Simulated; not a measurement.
Run report: LiCuAuO₂, single-point calculation

LiCuAuO₂ (R3m, 5 atoms in the cell), computed with DFT, PBEsol, plane waves, PAW, no spin polarisation.

The structure derives from a Materials Project entry.

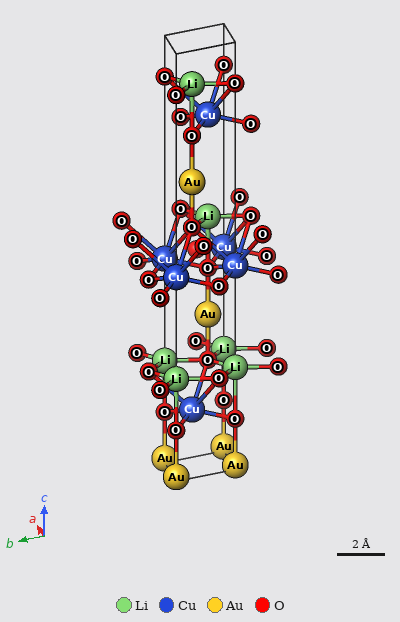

Fig. 1: The structure as given in the input (ball-and-stick view of the cell 3 times as large as that of the calculation, set on its symmetry axes, seen at an oblique angle; bonded neighbours outside the cell are drawn too).

**Input file**
```yaml
crystal:
  lattice:
    - [1.6188097146, 0.9346202245, 6.2878626829]
    - [-1.6188097146, 0.9346202245, 6.2878626829]
    - [0.0, -1.869240449, 6.2878626829]
  atoms:
    - { symbol: Li, position: [0.7607275678, 0.7607275678, 0.7607275678] }
    - { symbol: Cu, position: [0.5223285292, 0.5223285292, 0.5223285292] }
    - { symbol: Au, position: [0.9895934069, 0.9895934069, 0.9895934069] }
    - { symbol: O, position: [0.8811144267, 0.8811144267, 0.8811144267] }
    - { symbol: O, position: [0.0962360693, 0.0962360693, 0.0962360693] }
basis:
  ecutwfc: 420
kpoints:
  mp_grid: { grid: [18, 18, 18] }
hamiltonian:
  xc: pbesol
scf:
  occupations: { method: tetrahedron }
output:
  forces: true
  eigenvalues: true
  stress: true
```

Machine: 1 thread of AMD EPYC (Zen 5), 16 GiB of memory available, shared host.

Run as:
```bash
dft run input.yaml --threads 1 --pin off --max-ram 2560MiB --backend cpu --events-out ev --progress --plain --runs-dir out
```

**What the program printed**
```
Warning: output.forces, output.stress, relax.cell or npt_langevin: where a Kohn–Sham band that disperses or a degenerate level is filled in part under the method tetrahedron, the forces or the stress that this run publishes need not agree with its energy (scf.occupations.method in the input reference, under Limitations); prefer a smearing scheme for the forces or the stress
basis.fft_grid_basis auto: the FFT boxes are laid along the combinations [[1, 0, -1], [0, 1, -1], [0, 0, 1]] of the cell's own vectors, 3.238, 3.238 and 6.560 Å long. The dense box has 24×24×45 points. Along the cell's own vectors, as sized, it would have 45×45×45, 3.52 times as many. Of the 6 symmetry operations that the crystal satisfies within crystal.symmetry.tolerance (time reversal apart; of a slab, those that keep its plane) the dense box along the cell's own vectors carries 6, and the one as laid loses 4 of those. basis.fft_grid_basis: typed keeps the cell's own vectors: state it where this run's energies or levels are differenced outside the engine with another run's, or held beside a run that keeps those vectors.
Engine: dft, x86_64-unknown-linux-gnu
Pseudopotentials: kind: paw
Pseudopotential: Li, paw, valence charge 3, recommended cutoff 420 eV (normal), Li.paw
Pseudopotential: Cu, paw, valence charge 19, recommended cutoff 420 eV (normal), Cu.paw
Pseudopotential: Au, paw, valence charge 19, recommended cutoff 420 eV (normal), Au.paw
Pseudopotential: O, paw, valence charge 6, recommended cutoff 420 eV (normal), O.paw
Functional definition: PBEsol
  exchange = pbesol_x
  correlation = pbesol_c
Crystal: 5 atoms, lattice volume = 57.080 Å³
Basis set: ecut = 420 eV, 1167 PW (Γ), FFT grids on a1−a3, a2−a3, a3, exchange–correlation on 48×48×90 points (8 copies of the dense FFT grid, shifted against one another)
Bands: 32, of which v1, the nominal top of the filled ones, is band 27 counted from 1 (26 counted from 0)
Symmetry: 6 space group operations
Space group: R3m (ITA 160), of the structure as read, at distance tolerance 3.9e-5 Å
k-points: 580 of 5832 (time reversal used)
Non-local potential: Li, projectors of the file, l = 0: 3, l = 1: 2, l = 2: 1
Non-local potential: Cu, projectors of the file, l = 0: 3, l = 1: 2, l = 2: 3, l = 3: 1
Non-local potential: Au, projectors of the file, l = 0: 3, l = 1: 2, l = 2: 2, l = 3: 1
Non-local potential: O, projectors of the file, l = 0: 2, l = 1: 2, l = 2: 1
PAW form: soft (Blöchl's): semilocal exchange-correlation on the pseudo side does not see the compensation charge
PAW frozen core: Cu, regenerated for the run's functional, and the local potential with it (the file was generated under x = pbe(κ = 0.804, μ = 0.2195149727645171), c = pbe(β = 0.06672455060314922))
PAW frozen core: Au, regenerated for the run's functional, and the local potential with it (the file was generated under x = pbe(κ = 0.804, μ = 0.2195149727645171), c = pbe(β = 0.06672455060314922))
PAW frozen core: O, regenerated for the run's functional, and the local potential with it (the file was generated under x = pbe(κ = 0.804, μ = 0.2195149727645171), c = pbe(β = 0.06672455060314922))
PAW one-centre angular grid: Li, 110 points (default); XC on 64 Gauss nodes
PAW one-centre angular grid: Cu, 590 points (default); XC on 64 Gauss nodes
PAW one-centre angular grid: Au, 590 points (default); XC on 64 Gauss nodes
PAW one-centre angular grid: O, 110 points (default); XC on 64 Gauss nodes
Initial density: superposition of atomic densities (neutral atoms: chi_scale 0, normalization atom), corrected by the library's trained network
Initial wavefunctions: pseudopotential atomic-orbital guess
Functional: x = pbesol(κ = 0.804, μ = 0.12345679012345678), c = pbesol(β = 0.046)
SCF iter   1: F=—  HF=-20918.890644 eV  |F-HF|=—  |Δ(HF+E_count)|=         —  Δρ=2.29e-2  dr2=2.74e-1  ethr=1.77e-3  ⟨swp⟩=5.3  Hψ=69111  notcnv=0
preconditioner: auto → Kerker (q_TF=auto, 2.695 Å⁻¹)  [metal: no gap  n_scr=22 (ndim 8)  ℏωp=29.1 eV  f_vac=0.016]
SCF iter   2: F=—  HF=-20918.912926 eV  |F-HF|=—  |Δ(HF+E_count)|=   2.23e-2  Δρ=3.45e-2  dr2=7.92e-1  ethr=5.17e-4  ⟨swp⟩=2.1  Hψ=34087  notcnv=0  defer=745  recentre
SCF iter   3: F=—  HF=-20918.862089 eV  |F-HF|=—  |Δ(HF+E_count)|=   5.08e-2  Δρ=1.05e-2  dr2=5.56e-2  ethr=5.17e-4  ⟨swp⟩=2.0  Hψ=24631  notcnv=0  defer=745
SCF iter   4: F=—  HF=-20918.856658 eV  |F-HF|=—  |Δ(HF+E_count)|=   5.43e-3  Δρ=2.45e-3  dr2=7.26e-3  ethr=1.05e-4  ⟨swp⟩=2.0  Hψ=25765  notcnv=0  defer=729
SCF iter   5: F=—  HF=-20918.855799 eV  |F-HF|=—  |Δ(HF+E_count)|=   8.59e-4  Δρ=1.25e-3  dr2=1.19e-3  ethr=1.37e-5  ⟨swp⟩=2.0  Hψ=20191  notcnv=0  defer=729
SCF iter   6: F=—  HF=-20918.855848 eV  |F-HF|=—  |Δ(HF+E_count)|=   4.86e-5  Δρ=6.64e-4  dr2=5.58e-4  ethr=2.24e-6  ⟨swp⟩=2.6  Hψ=28047  notcnv=0  defer=729
SCF iter   7: F=—  HF=-20918.855829 eV  |F-HF|=—  |Δ(HF+E_count)|=   1.88e-5  Δρ=7.81e-4  dr2=4.78e-4  ethr=1.05e-6  ⟨swp⟩=2.0  Hψ=20196  notcnv=0  defer=729
SCF iter   8: F=—  HF=-20918.855754 eV  |F-HF|=—  |Δ(HF+E_count)|=   7.49e-5  Δρ=4.01e-4  dr2=1.01e-4  ethr=9.03e-7  ⟨swp⟩=2.0  Hψ=19403  notcnv=0  defer=729
SCF iter   9: F=—  HF=-20918.855684 eV  |F-HF|=—  |Δ(HF+E_count)|=   7.08e-5  Δρ=2.37e-4  dr2=3.63e-5  ethr=1.91e-7  ⟨swp⟩=2.0  Hψ=24191  notcnv=0  defer=729
SCF iter  10: F=—  HF=-20918.855686 eV  |F-HF|=—  |Δ(HF+E_count)|=   2.78e-6  Δρ=1.63e-4  dr2=2.07e-5  ethr=6.85e-8  ⟨swp⟩=2.0  Hψ=20195  notcnv=0  defer=729
SCF iter  11: F=—  HF=-20918.855701 eV  |F-HF|=—  |Δ(HF+E_count)|=   1.49e-5  Δρ=2.38e-5  dr2=6.78e-7  ethr=3.90e-8  ⟨swp⟩=1.8  Hψ=18704  notcnv=0  defer=729
SCF iter  12: F=—  HF=-20918.855703 eV  |F-HF|=—  |Δ(HF+E_count)|=   1.88e-6  Δρ=1.61e-5  dr2=1.86e-7  ethr=1.28e-9  ⟨swp⟩=2.2  Hψ=22066  notcnv=0  defer=729
SCF iter  13: F=-20918.855703 eV  HF=-20918.855703 eV  |F-HF|=7.08e-8  |Δ(HF+E_count)|=   3.57e-8  Δρ=7.96e-6  dr2=7.77e-8  ethr=1.89e-10  ⟨swp⟩=6.0  Hψ=68374  notcnv=0
SCF 1 converged in 13 iterations: F = -20918.855703 eV  dr2 = 7.77e-8
  greatest PAW one-centre occupation: 1.001 electrons in one spin orbital (limit 2), on the Au atom at site 2 (counted from 0), in its partial waves of l = 0
```

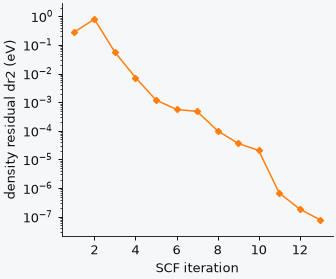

Fig. 2: Convergence of the self-consistent field: density residual dr2 against the SCF iteration. The residual comes down, with one marked jump up, by a factor of about 3, at step 2.

```
SCF converged after 13 iterations
Stability not checked: this state was not tested for a lower state beside it, because cold or Methfessel-Paxton smearing, or corrected tetrahedra, fill the levels in a way that the test cannot read (fill_not_monotonic; see scf.lower_state_search)
Free energy (F): -20918.855703 eV
Harris-Foulkes:  -20918.855703 eV  (|F-HF|=7.08e-8)
Internal energy: -20918.855703 eV  (E = F + TS)
E sigma→0 (E₀):  -20918.855703 eV
Entropy (-TS):   0.000000 eV (0.000 meV/atom)
Fermi energy:    10.878422 eV
--- Per-component energies (eV) ---
  E_band       = -860.551630
  E_kinetic    = 1272.231548
  E_local      = -8075.696083  (includes V_loc(G=0)·N_el)
  E_nonlocal   = 538.991075
  E_hartree    = 3445.778880
  E_xc         = -469.407905
  E_vxc        = -587.444462  (∫ρ·V_xc dr)
  E_paw        = -11518.514473  (= ΣΔE_a)
  E_vpaw       = -900.209329  (= ΣTr[D̂ρ^β])
  E_aug_tail   = 0.006952  (compensation charges beyond the density's cutoff)
  E_ewald      = -6112.831953
  E_core_change = 0.586257  (= ΣΔE_core)
  E_smearing   = 0.000000  (= −TS)
  E_closure    = 0.000000  (closes the sum)
  Σ components = -20918.855703   (vs F -20918.855703, Δ=0.00e0)
--- Forces (eV/Å), atoms counted from 1 ---
  atom   1  Li     0.00000000     0.00000000    -0.00527499
  atom   2  Cu     0.00000000     0.00000000     0.00691696
  atom   3  Au    -0.00000000     0.00000000     0.00756832
  atom   4  O      0.00000000     0.00000000    -0.00698943
  atom   5  O      0.00000000     0.00000000    -0.00245946
  max |Σ_I F_I| component: 2.39e-4 eV/Å
--- Stress (GPa, compression-positive) ---
       -0.045549       0.000000       0.000000
        0.000000      -0.045549       0.000000
        0.000000       0.000000      -0.050678
  P = ⅓ Tr σ = -0.0473 GPa (-0.473 kbar)
--- Band table (eV; the first three rows and the last of 580) ---
  k-point 0: bands = ["-100.7019", "-93.9866", "-58.3605", "-58.3605", "-58.0077", "-45.7060", "-45.2022", "-45.2022", "-31.7301", "-8.4120", "-6.1446", "3.4999", "5.2904", "5.2904", "5.4547", "7.5050", "7.6324", "7.6324", "7.7264", "7.7264", "9.0717", "9.0717", "9.7212", "9.7212", "9.8444", "11.5760", "11.5760", "12.1026", "15.6448", "17.3002", "21.4673", "23.0606"]
  k-point 1: bands = ["-100.7019", "-93.9866", "-58.3606", "-58.3605", "-58.0077", "-45.7059", "-45.2033", "-45.2025", "-31.7296", "-8.3987", "-6.1433", "3.5228", "5.2225", "5.3011", "5.5425", "7.5073", "7.6067", "7.6556", "7.7042", "7.7289", "9.0453", "9.0530", "9.6154", "9.7378", "9.9106", "11.5025", "11.5392", "12.2026", "15.7319", "17.3078", "21.4592", "22.9563"]
  k-point 2: bands = ["-100.7018", "-93.9865", "-58.3611", "-58.3606", "-58.0077", "-45.7056", "-45.2067", "-45.2033", "-31.7282", "-8.3602", "-6.1394", "3.5868", "5.0935", "5.3317", "5.7345", "7.4567", "7.5545", "7.6651", "7.6775", "7.7938", "8.9794", "8.9871", "9.4629", "9.7767", "9.9760", "11.3238", "11.4325", "12.4465", "15.9758", "17.3284", "21.4309", "22.6718"]
  k-point 579: bands = ["-100.7019", "-93.9866", "-58.3605", "-58.3605", "-58.0077", "-45.7060", "-45.2021", "-45.2021", "-31.7301", "-8.3528", "-6.2717", "4.6227", "5.3493", "5.3493", "5.4629", "5.9173", "7.4935", "7.4935", "7.6461", "7.6461", "8.9951", "8.9951", "9.5354", "10.1505", "10.1505", "11.3938", "11.3938", "13.6331", "14.6336", "18.6251", "19.7148", "23.3554"]
```

**Key numbers**

```tsv
quantity	value
outcome	converged
space group (tolerance 0.01 Å)	R3m (160)
electrons treated	53
free energy	−20918.8557 eV
Fermi energy	10.878 eV
gap on the k-point mesh	none (metallic)
pressure	−0.05 GPa
largest force (length of the vector)	0.008 eV/Å
wall time	30 s
peak memory	1 GiB
```

**Remarks**

Settings chosen away from the usual ones: scf.occupations.width removed; scf.occupations.method set to tetrahedron (from gaussian). The program warns: forces and stress from tetrahedron occupations may miss the slope of the energy. The run has no spin polarisation, so a magnetic state may lie lower. Spin–orbit coupling is left out, which matters for Au.
